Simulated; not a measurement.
**Geometry relaxation of ZnH2Cl2O2**

System: ZnH2Cl2O2.
Method: RKS PBE0-D4/def2-SVP.

The input holds or restrains some coordinates. Forces given for the steps count only the free coordinates. Figures and captions count atoms from 1; the log counts them from 0 in places.

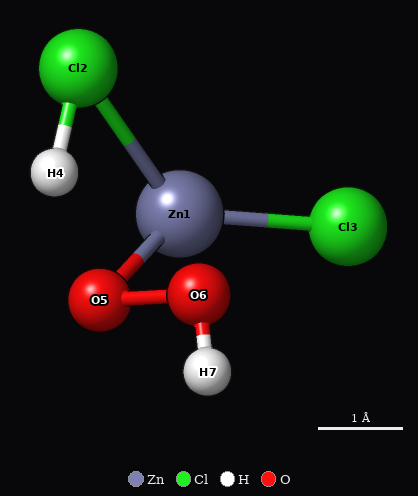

*The structure as given in the input (ball-and-stick view, seen at a tilt; atoms are numbered from 1 in the order of the input). Sticks mark near contacts.*

Bond lengths as drawn: Cl–H 1.33 Å, Cl–Zn 2.10 to 2.48 Å, H–O 0.97 Å, O–O 1.44 Å and O–Zn 1.92 Å.

Input:
```yaml
crystal:
  periodic: [false, false, false]
  atoms:
    - {symbol: Zn, position_ang: [-0.238800, -1.186000, 0.111100]}
    - {symbol: Cl, position_ang: [-2.229100, 0.299600, 0.167400]}
    - {symbol: Cl, position_ang: [0.608200, -2.342000, -1.428700]}
    - {symbol: H, position_ang: [-1.160300, 0.839200, 0.756600]}
    - {symbol: O, position_ang: [0.430400, 0.402800, 0.947400]}
    - {symbol: O, position_ang: [0.843600, 0.838800, -0.356900]}
    - {symbol: H, position_ang: [1.746000, 1.147500, -0.196900]}
basis:
  gaussian: {orbitals: def2-SVP}
hamiltonian: {xc: pbe0, dispersion: d4}
relax: {f_tol: 0.04, max_steps: 150, escape_saddle: false, constraints: [{distance: [0, 4]}, {distance: [1, 3]}, {distance: [0, 1]}, {distance: [3, 4]}]}
```

Command:
```bash
dft run in.yaml --threads 8 --pin off --events-out ev --progress --plain --max-ram 19148MiB
```

Output:
```
Functional definition: PBE0
  name "PBE0"
  cite "Adamo & Barone, J. Chem. Phys. 110, 6158 (1999) doi:10.1063/1.478522"
  cite "Perdew, Burke & Ernzerhof, Phys. Rev. Lett. 77, 3865 (1996) doi:10.1103/PhysRevLett.77.3865"
  parent pbe
  parameter a = 0.25
  parameter kappa = 0.804
  parameter beta = 0.06672455060314922
  exchange = (1 - a)*pbe_x(kappa = kappa, mu = beta*pi^2/3) + a*exact_x
  correlation = pbe_c(beta = beta)
1055 factors; integrals over basis functions are off by at most 2.8e-4 eV
mean field evaluation 1: about -77549.7593 eV, gradient 4.5e1 eV
mean field evaluation 2: about -77544.1821 eV, gradient 7.1e1 eV
mean field evaluation 4: about -77553.4504 eV, gradient 5.4e0 eV
mean field evaluation 8: about -77553.5939 eV, gradient 2.8e-1 eV
mean field evaluation 16: about -77553.5940 eV, gradient 4.1e-5 eV
mean field -77553.59396323 eV, -2850.0420104347 hartree, gradient 4.1e-5 eV, S^2 0.000000; 0 other end points of the search recorded, 0 dependent functions left out
the calculation of the forces begins
reference -77553.59399635 eV, -2850.0420116518 hartree; 41, 41 occupied and 64, 64 virtual orbitals, 1055 factors
relax step   1: F+E_penalty+E_count = -77553.74519063 eV  Δ(F+E_penalty+E_count) = +0.000e0 eV  max|allowed force component| = 6.351e-1 eV/Å  Δτ_max = 0.0000 Å  (28 SCF iters, accepted)
  distance Zn 0 - O 4 held at 1.916119 Å   reaction = +5.5765e-2 eV/Å
  distance Cl 1 - H 3 held at 1.334413 Å   reaction = -8.6568e-1 eV/Å
  distance Zn 0 - Cl 1 held at 2.484245 Å   reaction = -1.1818e-1 eV/Å
  distance H 3 - O 4 held at 1.660475 Å   reaction = +3.9164e-1 eV/Å
these checks for a lower state are left out or cut short: starts, cluster_reference, orbital_swaps, neighbouring_geometries, increment
1055 factors; integrals over basis functions are off by at most 2.8e-4 eV
mean field -77553.79345883 eV, -2850.0493417627 hartree, gradient 1.3e-5 eV, S^2 0.000000; 0 other end points of the search recorded, 0 dependent functions left out
the calculation of the forces begins
reference -77553.79349202 eV, -2850.0493429824 hartree; 41, 41 occupied and 64, 64 virtual orbitals, 1055 factors
relax step   2: F+E_penalty+E_count = -77553.93915733 eV  Δ(F+E_penalty+E_count) = -1.940e-1 eV  max|allowed force component| = 5.393e-1 eV/Å  Δτ_max = 0.1949 Å  (31 SCF iters, accepted)
  distance Zn 0 - O 4 held at 1.916119 Å   reaction = -1.0753e-1 eV/Å
  distance Cl 1 - H 3 held at 1.334413 Å   reaction = -7.3391e-1 eV/Å
  distance Zn 0 - Cl 1 held at 2.484245 Å   reaction = -3.3152e-1 eV/Å
  distance H 3 - O 4 held at 1.660475 Å   reaction = +4.7086e-1 eV/Å
these checks for a lower state are left out or cut short: starts, cluster_reference, orbital_swaps, neighbouring_geometries, increment
1055 factors; integrals over basis functions are off by at most 3.1e-4 eV
mean field -77553.88588959 eV, -2850.0527385305 hartree, gradient 1.1e-5 eV, S^2 0.000000; 0 other end points of the search recorded, 0 dependent functions left out
the calculation of the forces begins
reference -77553.88592281 eV, -2850.0527397514 hartree; 41, 41 occupied and 64, 64 virtual orbitals, 1055 factors
relax step   3: F+E_penalty+E_count = -77554.02841077 eV  Δ(F+E_penalty+E_count) = -8.925e-2 eV  max|allowed force component| = 5.478e-1 eV/Å  Δτ_max = 0.1949 Å  (31 SCF iters, accepted)
  distance Zn 0 - O 4 held at 1.916119 Å   reaction = -2.0634e-1 eV/Å
  distance Cl 1 - H 3 held at 1.334413 Å   reaction = -7.6216e-1 eV/Å
  distance Zn 0 - Cl 1 held at 2.484245 Å   reaction = -4.0273e-1 eV/Å
  distance H 3 - O 4 held at 1.660475 Å   reaction = +2.6877e-1 eV/Å
these checks for a lower state are left out or cut short: starts, cluster_reference, orbital_swaps, neighbouring_geometries, increment
1055 factors; integrals over basis functions are off by at most 3.1e-4 eV
mean field evaluation 32: about -77553.5590 eV, gradient 9.5e0 eV
mean field -77553.87214205 eV, -2850.0522333179 hartree, gradient 2.6e-5 eV, S^2 0.000000; 0 other end points of the search recorded, 0 dependent functions left out
the calculation of the forces begins
reference -77553.87217571 eV, -2850.0522345549 hartree; 41, 41 occupied and 64, 64 virtual orbitals, 1055 factors
relax step   4: F+E_penalty+E_count = -77554.01707075 eV  Δ(F+E_penalty+E_count) = +1.134e-2 eV  max|allowed force component| = 1.366e0 eV/Å  Δτ_max = 0.1989 Å  (31 SCF iters, rejected (line search))
  distance Zn 0 - O 4 held at 1.916119 Å   reaction = +8.8307e-2 eV/Å
  distance Cl 1 - H 3 held at 1.334413 Å   reaction = -7.6254e-1 eV/Å
  distance Zn 0 - Cl 1 held at 2.484245 Å   reaction = -3.7990e-2 eV/Å
  distance H 3 - O 4 held at 1.660475 Å   reaction = +3.2426e-1 eV/Å
these checks for a lower state are left out or cut short: starts, cluster_reference, orbital_swaps, neighbouring_geometries, increment
1055 factors; integrals over basis functions are off by at most 3.1e-4 eV
mean field -77553.93326203 eV, -2850.0544794354 hartree, gradient 2.4e-5 eV, S^2 0.000000; 0 other end points of the search recorded, 0 dependent functions left out
the calculation of the forces begins
reference -77553.93329546 eV, -2850.0544806643 hartree; 41, 41 occupied and 64, 64 virtual orbitals, 1055 factors
relax step   5: F+E_penalty+E_count = -77554.07677923 eV  Δ(F+E_penalty+E_count) = -4.837e-2 eV  max|allowed force component| = 1.459e-1 eV/Å  Δτ_max = 0.0963 Å  (32 SCF iters, accepted)
  distance Zn 0 - O 4 held at 1.916119 Å   reaction = -3.9303e-2 eV/Å
  distance Cl 1 - H 3 held at 1.334413 Å   reaction = -7.6842e-1 eV/Å
  distance Zn 0 - Cl 1 held at 2.484245 Å   reaction = -2.3080e-1 eV/Å
  distance H 3 - O 4 held at 1.660475 Å   reaction = +2.8449e-1 eV/Å
these checks for a lower state are left out or cut short: starts, cluster_reference, orbital_swaps, neighbouring_geometries, increment
1055 factors; integrals over basis functions are off by at most 3.1e-4 eV
mean field -77553.93802556 eV, -2850.0546544922 hartree, gradient 2.3e-5 eV, S^2 0.000000; 0 other end points of the search recorded, 0 dependent functions left out
the calculation of the forces begins
reference -77553.93805908 eV, -2850.0546557239 hartree; 41, 41 occupied and 64, 64 virtual orbitals, 1055 factors
relax step   6: F+E_penalty+E_count = -77554.08184509 eV  Δ(F+E_penalty+E_count) = -5.066e-3 eV  max|allowed force component| = 2.673e-2 eV/Å  Δτ_max = 0.0470 Å  (32 SCF iters, accepted)
  distance Zn 0 - O 4 held at 1.916119 Å   reaction = +3.6037e-2 eV/Å
  distance Cl 1 - H 3 held at 1.334413 Å   reaction = -7.6841e-1 eV/Å
  distance Zn 0 - Cl 1 held at 2.484245 Å   reaction = -1.8712e-1 eV/Å
  distance H 3 - O 4 held at 1.660475 Å   reaction = +2.6638e-1 eV/Å
1055 factors; integrals over basis functions are off by at most 3.1e-4 eV
mean field evaluation 64: about -77553.9380 eV, gradient 8.5e-3 eV
```

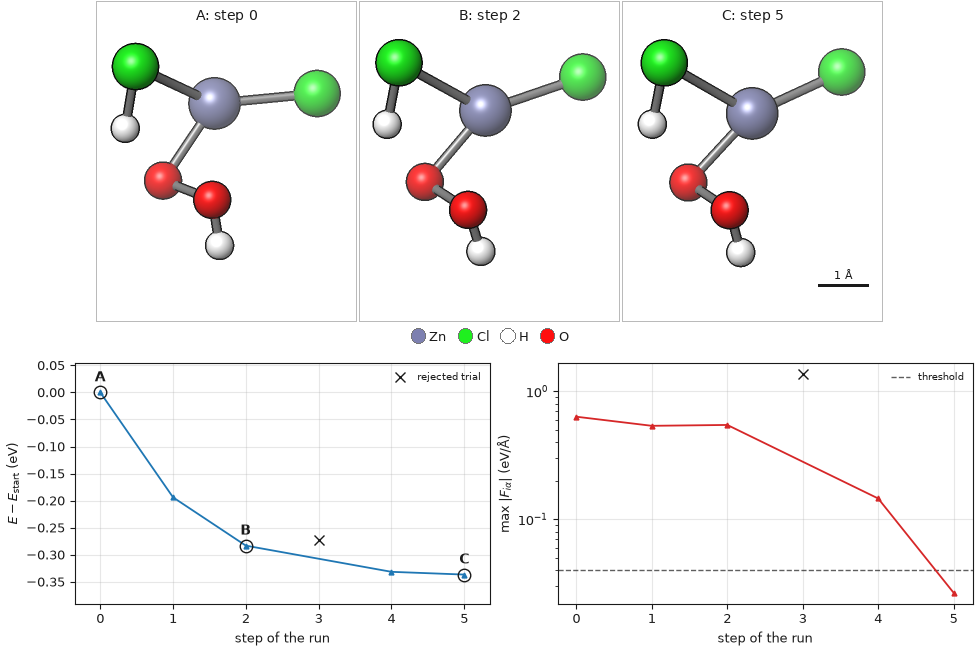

*Frames of the restrained relaxation (ball-and-stick view, seen at a tilt) above the curves, on which the letters mark them (the first geometry is step 0 here and step 1 in the log).*

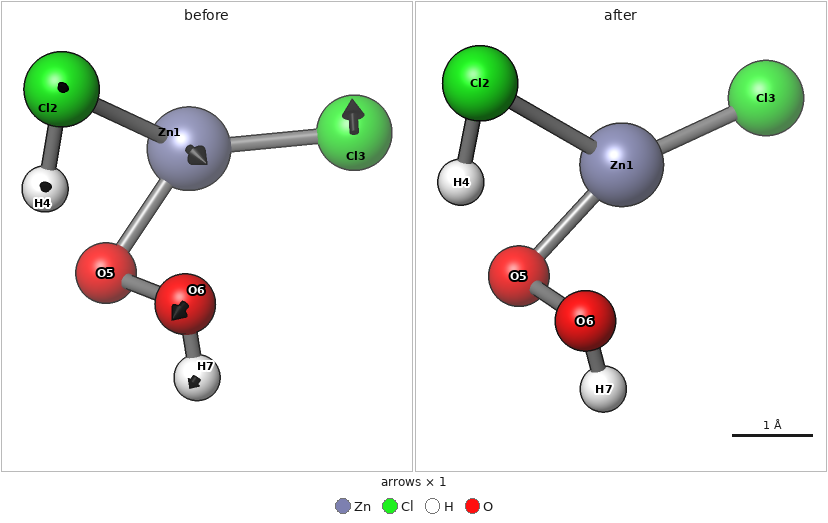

*Before (left) and after (right) the restrained relaxation, at one scale (ball-and-stick view, seen at a tilt). The black arrows give the displacements, at true length.*

Over 5 geometry steps the energy falls by 0.337 eV. The largest force component goes from 0.64 to 0.027 eV/Å. The line search rejected the trial step at point 3 (counted from 0) and went back. The largest move after the best rigid fit is that of Cl3, 0.49 Å. Largest moves by element: Cl 0.49 Å, Zn 0.41 Å, O 0.30 Å, H 0.18 Å. Among the contacts that change: O5–O6 1.436 → 1.460 Å, Zn1–Cl3 2.104 → 2.112 Å. Among the angles that change: Cl3–Zn1–O5 129.4° → 153.0°, Cl2–Zn1–Cl3 131.9° → 128.9°, Zn1–Cl2–H4 67.1° → 64.9°. (Atoms are counted from 1 in the order of the input.)

```
mean field -77553.93802556 eV, -2850.0546544922 hartree, gradient 2.3e-5 eV, S^2 0.000000; 1 other end points of the search recorded, 0 dependent functions left out
the calculation of the forces begins
reference -77553.93805908 eV, -2850.0546557239 hartree; 41, 41 occupied and 64, 64 virtual orbitals, 1055 factors
Total energy: -77554.08187861 eV, -2850.0599409941 hartree
Atom 0 at    -0.068492    -0.987368    -0.212008 Å, force     0.169626    -0.080872     0.002282 eV/Å
Atom 1 at    -2.233201     0.171690     0.164945 Å, force    -0.762829    -0.224815    -0.346344 eV/Å
Atom 2 at     0.326085    -2.728324    -1.340612 Å, force    -0.021037     0.016549     0.013483 eV/Å
Atom 3 at    -1.184811     0.715388     0.786178 Å, force     0.865432     0.246367     0.394903 eV/Å
Atom 4 at     0.445869     0.447757     0.948751 Å, force    -0.267474     0.004512    -0.053412 eV/Å
Atom 5 at     0.887117     1.125283    -0.266912 Å, force     0.002856     0.015581    -0.026735 eV/Å
Atom 6 at     1.827433     1.255474    -0.080342 Å, force     0.013425     0.022677     0.015823 eV/Å
Dipole moment:     0.124651     0.361131     0.203676 e Å
```

Trajectory as extended XYZ (Å, eV, eV/Å), 6 frames, from step=1 to step=6:
```
7
Properties=species:S:1:pos:R:3:forces:R:3 step=1 energy=-77553.74519
Zn   -0.2388   -1.1860    0.1111    0.3001   0.4115  -0.3094
Cl   -2.2291    0.2996    0.1674   -0.9626  -0.3429  -0.2750
Cl    0.6082   -2.3420   -1.4287   -0.0992  -0.5788  -0.0899
H    -1.1603    0.8392    0.7566    1.0472   0.0892   0.3402
O     0.4304    0.4028    0.9474   -0.4512   0.0861   0.5658
O     0.8436    0.8388   -0.3569    0.1484   0.4467  -0.2725
H     1.7460    1.1475   -0.1969    0.0174  -0.1118   0.0408
7
Properties=species:S:1:pos:R:3:forces:R:3 step=2 energy=-77553.93916
Zn   -0.2042   -1.0962    0.0054    0.5534  -0.2026  -0.6211
Cl   -2.2859    0.2424    0.2197   -0.7237  -0.3502  -0.3110
Cl    0.5265   -2.5189   -1.4256   -0.3102   0.0841   0.3854
H    -1.1665    0.7796    0.7085    0.9560   0.3092   0.5428
O     0.4402    0.4393    0.9533   -0.5701   0.0473   0.0790
O     0.8721    0.9892   -0.3149    0.5262   0.2519  -0.0122
H     1.8178    1.1645   -0.1463   -0.4316  -0.1397  -0.0629
7
Properties=species:S:1:pos:R:3:forces:R:3 step=3 energy=-77554.02841
Zn   -0.1288   -1.0326   -0.1227    0.4422  -0.4315  -0.5702
Cl   -2.2611    0.2029    0.1904   -0.8065  -0.3131  -0.3138
Cl    0.4348   -2.6894   -1.4026   -0.2811   0.5343   0.5167
H    -1.2119    0.7548    0.8031    0.9392   0.2676   0.2858
O     0.4187    0.4696    0.9333   -0.1506   0.0303  -0.1069
O     0.8948    1.1082   -0.2917    0.4046  -0.0529   0.2334
H     1.8536    1.1864   -0.1096   -0.5478  -0.0348  -0.0449
7
Properties=species:S:1:pos:R:3:forces:R:3 step=4 energy=-77554.01707 accepted=F
Zn   -0.0624   -0.9376   -0.2844   -0.0226   0.1053   0.3611
Cl   -2.2375    0.1519    0.2189   -0.7760  -0.1704  -0.4350
Cl    0.3599   -2.7020   -1.3059    0.0760  -0.3896  -0.3014
H    -1.1714    0.7598    0.7429    0.8094   0.0889   0.5713
O     0.4410    0.4286    0.9612   -0.4322   0.0057   0.2777
O     0.8726    1.1042   -0.2452   -1.0203   0.1590  -0.6594
H     1.7979    1.1950   -0.0876    1.3657   0.2012   0.1856
7
Properties=species:S:1:pos:R:3:forces:R:3 step=5 energy=-77554.07678
Zn   -0.0904   -0.9859   -0.1978    0.2401  -0.2059  -0.1337
Cl   -2.2481    0.1888    0.1708   -0.7460  -0.2591  -0.3401
Cl    0.3689   -2.7108   -1.3488   -0.0858   0.1459   0.1163
H    -1.1936    0.7129    0.7985    0.8946   0.3005   0.3740
O     0.4401    0.4559    0.9473   -0.2835  -0.0218  -0.0123
O     0.8889    1.1187   -0.2724   -0.0791   0.0132  -0.0447
H     1.8341    1.2203   -0.0976    0.0598   0.0271   0.0406
7
Properties=species:S:1:pos:R:3:forces:R:3 step=6 energy=-77554.08184
Zn   -0.0685   -0.9874   -0.2120    0.1696  -0.0809   0.0023
Cl   -2.2332    0.1717    0.1649   -0.7628  -0.2248  -0.3463
Cl    0.3261   -2.7283   -1.3406   -0.0210   0.0165   0.0135
H    -1.1848    0.7154    0.7862    0.8654   0.2464   0.3949
O     0.4459    0.4478    0.9488   -0.2675   0.0045  -0.0534
O     0.8871    1.1253   -0.2669    0.0029   0.0156  -0.0267
H     1.8274    1.2555   -0.0803    0.0134   0.0227   0.0158
```

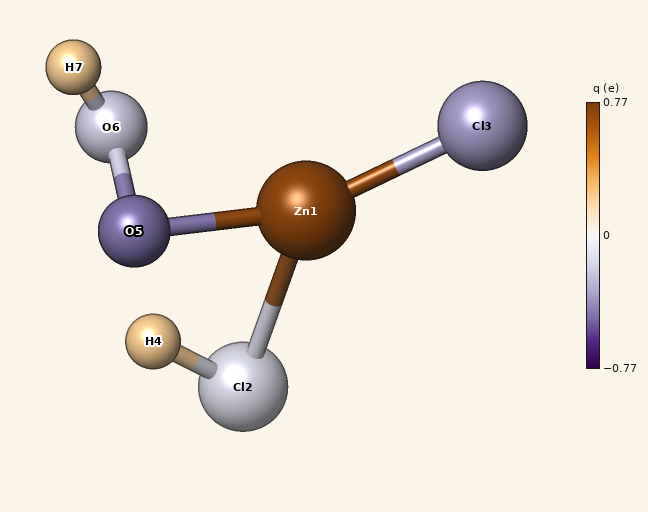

*Mulliken charges, as the colour of each atom (ball-and-stick view, seen at a tilt; atoms are numbered from 1 in the order of the input).*

By element: Zn +0.73, Cl −0.36 to −0.17, H +0.22 to +0.24 and O −0.46 to −0.21 e.

Key numbers:

| quantity | value |
| --- | --- |
| outcome | converged under the restraints of the input |
| total energy | −77554.0819 eV |
| mean-field energy | −77553.9381 eV |
| dispersion energy | −0.1438 eV |
| SCF solution under orbital rotations | stable |
| largest force (length of the vector) at the end, held atoms and coordinates included | 0.983 eV/Å |
| dipole moment | 2.08 D |
| hardware | 8 threads of Arm Neoverse V2, 23 GiB of memory available, shared host |
| wall time | 7 s (CPU time 41 s) |
| peak memory | 0.28 GiB |
